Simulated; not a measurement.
# Structure of CdSe₂

CdSe₂ (space group Pa3̄, No. 205), with a = 6.530 Å. This is the relaxed structure, by LDA.

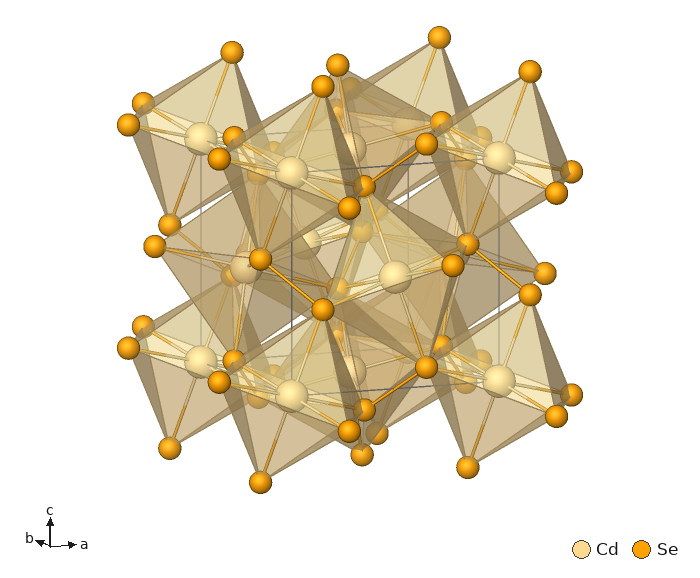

The Cd atoms sit inside the shaded polyhedra. Thin lines mark the conventional cell. Atoms beyond the cell are drawn where they complete the neighbours of those inside.

Around each Cd lie six Se, at the corners of an octahedron, 2.76 Å away. The CdSe₆ octahedra share corners with one another. Each Se is bound to three Cd and one Se. Taken together, the bonds run through the whole crystal in three dimensions.

The conventional cell holds 4 formula units in 278.5 Å³, which makes a density of 6.45 g/cm³. Whether CdSe₂ takes this structure at room conditions isn't tested here.

Run time: 31 s on 4 threads of Arm Neoverse V2, shared host (cell relaxation, LDA, CdSe2, 12 atoms, k-mesh 4×4×4, cutoff 420 eV).
